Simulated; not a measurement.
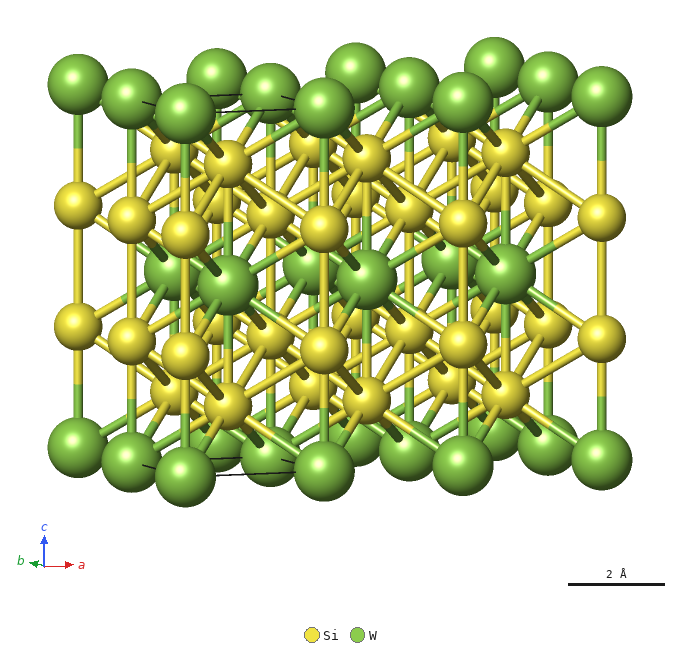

Fig. 1: The input geometry (ball-and-stick view of the cell 2 times as large as that of the calculation, set on its symmetry axes, repeated 3 × 2 × 1, seen slightly off an axis). An atom can appear more than once, as a periodic image.

# Run report: WSi2 (charge −6), single-point calculation

System: WSi2 (I4/mmm, 3 atoms in the cell, total charge −6).
Method: DFT, PBE, plane waves, PAW, no spin polarisation.

The structure derives from an entry of the Crystallography Open Database. Some settings of this run were made unusual or wrong on purpose.

The input:
```yaml
crystal:
  lattice:
    - [-1.5607260981, 1.5607260981, 3.830581915]
    - [1.5607260981, -1.5607260981, 3.830581915]
    - [1.5607260981, 1.5607260981, -3.830581915]
  atoms:
    - { symbol: Si, position: [0.3331851093, 0.3331851093, 0.0] }
    - { symbol: Si, position: [0.6668148907, 0.6668148907, 0.0] }
    - { symbol: W, position: [0.0, 0.0, 0.0] }
basis:
  ecutwfc: 420
kpoints:
  mp_grid: { grid: [18, 18, 18] }
hamiltonian:
  xc: pbe
scf:
  occupations: { method: gaussian, width: 0.1 }
  max_iter: 100
output:
  forces: true
  eigenvalues: true
  stress: true
total_charge: -6
```

Run on 1 thread of Arm Neoverse V1, 24 GiB of memory available, shared host.

Launched with:
```bash
dft run input.yaml --threads 1 --pin off --max-ram 2560MiB --backend cpu --events-out ev --progress --plain --runs-dir out
```

The program's output:
```
basis.fft_grid_basis auto: the FFT boxes are laid along the combinations [[1, 0, 1], [0, 1, 1], [0, 0, 1]] of the cell's own vectors, 3.121, 3.121 and 4.421 Å long. The dense box has 24×24×30 points. Along the cell's own vectors, as sized, it would have 30×30×30, 1.56 times as many. Of the 16 symmetry operations that the crystal satisfies within crystal.symmetry.tolerance (time reversal apart; of a slab, those that keep its plane) the dense box along the cell's own vectors carries 16, and the one as laid loses 12 of those. basis.fft_grid_basis: typed keeps the cell's own vectors: state it where this run's energies or levels are differenced outside the engine with another run's, or held beside a run that keeps those vectors.
Engine: dft, aarch64-unknown-linux-gnu
Pseudopotentials: kind: paw
Pseudopotential: Si, paw, valence charge 4, recommended cutoff 420 eV (normal), Si.paw
Pseudopotential: W, paw, valence charge 14, recommended cutoff 420 eV (normal), W.paw
Functional definition: PBE
  parameter kappa = 0.804
  parameter beta = 0.06672455060314922
  exchange = pbe_x(kappa = kappa, mu = beta*pi^2/3)
  correlation = pbe_c(beta = beta)
Crystal: 3 atoms, lattice volume = 37.323 Å³
Basis set: ecut = 420 eV, 761 PW (Γ), FFT grids on a1+a3, a2+a3, a3, exchange–correlation on 48×48×60 points (8 copies of the dense FFT grid, shifted against one another)
Bands: 18, of which v1, the nominal top of the filled ones, is band 14 counted from 1 (13 counted from 0)
Symmetry: 16 space group operations
Space group: I4/mmm (ITA 139), of the structure as read, at distance tolerance 3.3e-5 Å
k-points: 480 of 5832
Non-local potential: Si, projectors of the file, l = 0: 2, l = 1: 2, l = 2: 2
Non-local potential: W, projectors of the file, l = 0: 3, l = 1: 2, l = 2: 2, l = 3: 1
PAW form: soft (Blöchl's): semilocal exchange-correlation on the pseudo side does not see the compensation charge
PAW one-centre angular grid: Si, 110 points (default); XC on 64 Gauss nodes
PAW one-centre angular grid: W, 590 points (default); XC on 64 Gauss nodes
Initial density: superposition of atomic densities (neutral atoms scaled as one to the charged cell's electrons: chi_scale 0, normalization atom), corrected by the library's trained network
Initial wavefunctions: pseudopotential atomic-orbital guess
Functional: x = pbe(κ = 0.804, μ = 0.2195149727645171), c = pbe(β = 0.06672455060314922)
SCF iter   1: F=—  HF=-11603.652033 eV  |F-HF|=—  |Δ(HF+E_count)|=         —  Δρ=5.23e-1  dr2=2.11e2  ethr=1.77e-3  ⟨swp⟩=6.5  Hψ=54274  notcnv=0
preconditioner: auto → Kerker (q_TF=auto, 2.601 Å⁻¹)  [metal: Δε(μ)=0.005 eV  Ē_g=15.661 eV  σ=0.100 eV  W_gap=0.03  n_scr=10 (ndim 8)  ℏωp=31.0 eV  f_vac=0.000  D(μ)=1.52/eV (n_scr^D=10)]
SCF iter   2: F=—  HF=-11547.307689 eV  |F-HF|=—  |Δ(HF+E_count)|=    5.63e1  Δρ=2.67e-1  dr2=5.61e1  ethr=1.77e-3  ⟨swp⟩=5.5  Hψ=32878  notcnv=0  defer=105
SCF iter   3: F=—  HF=-11536.475629 eV  |F-HF|=—  |Δ(HF+E_count)|=    1.08e1  Δρ=1.57e-1  dr2=1.63e1  ethr=1.77e-3  ⟨swp⟩=7.5  Hψ=40031  notcnv=0  defer=88
SCF iter   4: F=—  HF=-11533.124691 eV  |F-HF|=—  |Δ(HF+E_count)|=    3.35e0  Δρ=1.39e-2  dr2=5.23e-2  ethr=1.77e-3  ⟨swp⟩=5.4  Hψ=29097  notcnv=0  defer=40
SCF iter   5: F=—  HF=-11533.127838 eV  |F-HF|=—  |Δ(HF+E_count)|=   3.15e-3  Δρ=1.32e-2  dr2=9.53e-2  ethr=1.87e-4  ⟨swp⟩=2.2  Hψ=15077  notcnv=0  defer=10
SCF iter   6: F=—  HF=-11533.110454 eV  |F-HF|=—  |Δ(HF+E_count)|=   1.74e-2  Δρ=4.77e-3  dr2=1.21e-2  ethr=1.87e-4  ⟨swp⟩=2.4  Hψ=12400  notcnv=0  defer=5
SCF iter   7: F=—  HF=-11533.107900 eV  |F-HF|=—  |Δ(HF+E_count)|=   2.55e-3  Δρ=1.46e-3  dr2=1.03e-3  ethr=4.32e-5  ⟨swp⟩=2.0  Hψ=11238  notcnv=0  defer=5
SCF iter   8: F=—  HF=-11533.107636 eV  |F-HF|=—  |Δ(HF+E_count)|=   2.63e-4  Δρ=6.10e-5  dr2=6.00e-7  ethr=3.67e-6  ⟨swp⟩=2.4  Hψ=13643  notcnv=0  defer=5
SCF iter   9: F=—  HF=-11533.107633 eV  |F-HF|=—  |Δ(HF+E_count)|=   3.90e-6  Δρ=3.23e-5  dr2=5.04e-7  ethr=3.57e-10  ⟨swp⟩=9.7  Hψ=59094  notcnv=0
SCF iter  10: F=-11533.107632 eV  HF=-11533.107632 eV  |F-HF|=1.60e-8  |Δ(HF+E_count)|=   1.02e-7  Δρ=7.25e-6  dr2=2.11e-8  ethr=3.57e-10  ⟨swp⟩=2.9  Hψ=33245  notcnv=0
SCF 1 converged in 10 iterations: F = -11533.107632 eV  dr2 = 2.11e-8
  greatest PAW one-centre occupation: 0.999 electrons in one spin orbital (limit 2), on the W atom at site 2 (counted from 0), in its partial waves of l = 0
```

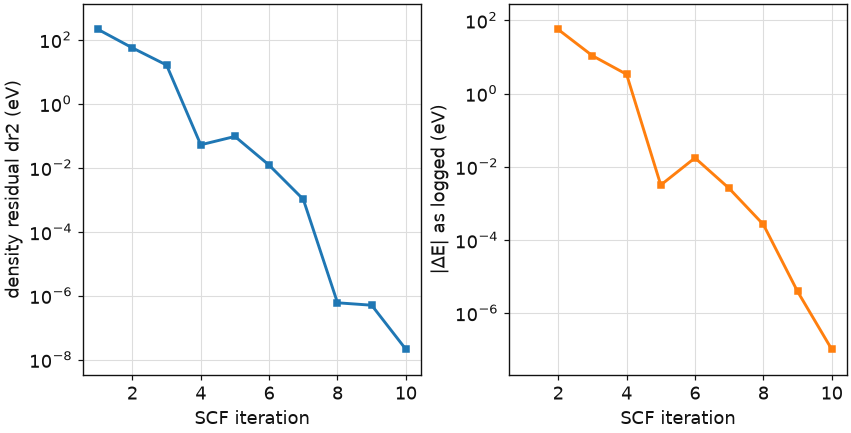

Fig. 2: Convergence of the self-consistent field: density residual dr2 and size of the energy change against the SCF iteration. The residual falls almost steadily, with no more than small rises.

```
SCF converged after 10 iterations
Free energy (F): -11533.107632 eV
Harris-Foulkes:  -11533.107632 eV  (|F-HF|=1.60e-8)
Internal energy: -11533.097406 eV  (E = F + TS)
E sigma→0 (E₀):  -11533.102519 eV
Entropy (-TS):   -0.010227 eV (-3.409 meV/atom)
Fermi energy:    22.009735 eV
--- Per-component energies (eV) ---
  E_band       = 71.030593
  E_kinetic    = 707.194662
  E_local      = -888.797065  (includes V_loc(G=0)·N_el)
  E_nonlocal   = 89.725990
  E_hartree    = 376.627762
  E_xc         = -465.113578
  E_vxc        = -446.043485  (∫ρ·V_xc dr)
  E_paw        = -9601.766140  (= ΣΔE_a)
  E_vpaw       = -144.309627  (= ΣTr[D̂ρ^β])
  E_aug_tail   = -0.000054  (compensation charges beyond the density's cutoff)
  E_ewald      = -1750.968981
  E_smearing   = -0.010227  (= −TS)
  E_closure    = -0.000000  (closes the sum)
  E_deformation_potential = -159.051054  (in the stress; not in F)
  Σ components = -11533.107632   (vs F -11533.107632, Δ=0.00e0)
--- Forces (eV/Å), atoms counted from 1 ---
  atom   1  Si     0.00000000     0.00000000    -0.79973000
  atom   2  Si     0.00000000     0.00000000     0.79973000
  atom   3  W     -0.00000000    -0.00000000     0.00000000
  max |Σ_I F_I| component: 2.22e-16 eV/Å
--- Stress (GPa, compression-positive) ---
      -69.760183      -0.000000       0.000000
       -0.000000     -69.760183      -0.000000
       -0.000000       0.000000     -81.536346
  P = ⅓ Tr σ = -73.6856 GPa (-736.856 kbar)
--- Band table (eV; the first three rows and the last of 480) ---
  k-point 0: bands = ["-53.4846", "-18.4024", "-18.0701", "-18.0701", "2.1518", "9.8587", "13.3019", "14.0426", "14.3604", "14.3604", "19.0471", "19.2431", "20.3697", "20.6197", "20.6197", "23.2004", "24.2330", "24.2330"]
  k-point 1: bands = ["-53.4837", "-18.4001", "-18.0818", "-18.0799", "2.2618", "9.9627", "12.9747", "13.9769", "14.0634", "14.6590", "18.3439", "19.5627", "20.3730", "20.7379", "21.1309", "23.1355", "24.2244", "24.4397"]
  k-point 2: bands = ["-53.4812", "-18.3935", "-18.1147", "-18.1079", "2.5866", "10.2572", "12.4462", "13.1468", "14.1300", "15.0559", "16.8744", "20.4998", "20.7393", "21.0654", "21.7044", "22.8396", "24.2532", "24.9090"]
  k-point 479: bands = ["-53.4842", "-18.4420", "-18.0727", "-18.0727", "4.5073", "5.6320", "13.2395", "14.7410", "16.1858", "16.1858", "17.5126", "17.5126", "19.5430", "21.7602", "23.0701", "23.2281", "25.8795", "25.8960"]
```

Outcome:

```csv
quantity,value
outcome,converged
space group (tolerance 0.01 Å),I4/mmm (139)
electrons treated,28
free energy,−11533.1076 eV
Fermi energy,22.010 eV
gap on the k-point mesh,none (metallic)
pressure,−73.69 GPa
largest force (length of the vector),0.800 eV/Å
wall time,31 s
peak memory,0.51 GiB
```

What went wrong:

The input was spoiled on purpose: a charge that the system can't hold (`total_charge`). The cell cannot bind or give up so many electrons; the background charge dominates. The run converged all the same; its numbers are those of the faulty input and shouldn't be used. The cell is charged and computed with a neutralising background, so its energy and pressure depend on the cell and aren't those of a real crystal.
